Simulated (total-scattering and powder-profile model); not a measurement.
# Reading crystallite size from peak widths: V₆O₁₃

V₆O₁₃ in the monoclinic space group C2/m, a = 11.922 Å, b = 3.680 Å, c = 10.138 Å and β = 100.9°. The lines were simulated for Co Kα₁ and Kα₂ radiation with everything equal but the crystallites: large ones, ones of 30 nm and 8 nm, and ones with a microstrain of 0.2 %. The left panel shows the shape that the simulation gives one line, without its neighbours; the right one shows the widths of all lines. All widths are those of the Kα₁ line alone; the Kα₂ line beside it widens the peak that is measured.

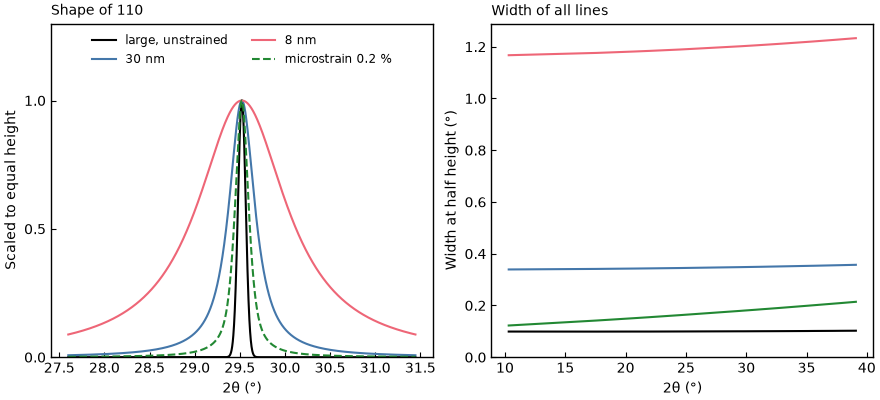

(110) at 29.5° is 0.100° wide for large, unstrained crystallites, which is the instrument's share, and 1.202° for crystallites of 8 nm. Scherrer's formula D = 0.9λ/(β cos θ), with the difference of 1.102° as β, gives 8.7 nm against the 8 nm put in; the two widths don't simply add, since the instrument's part is Gaussian and that of the size Lorentzian. Microstrain, a spread of the lattice constants, broadens lines by 4ε tan θ and so acts most at high angles (0.122° to 0.214° wide over this range at 0.2 %), while the size broadens them by 1/cos θ, nearly evenly at low angles. That difference tells the two apart.
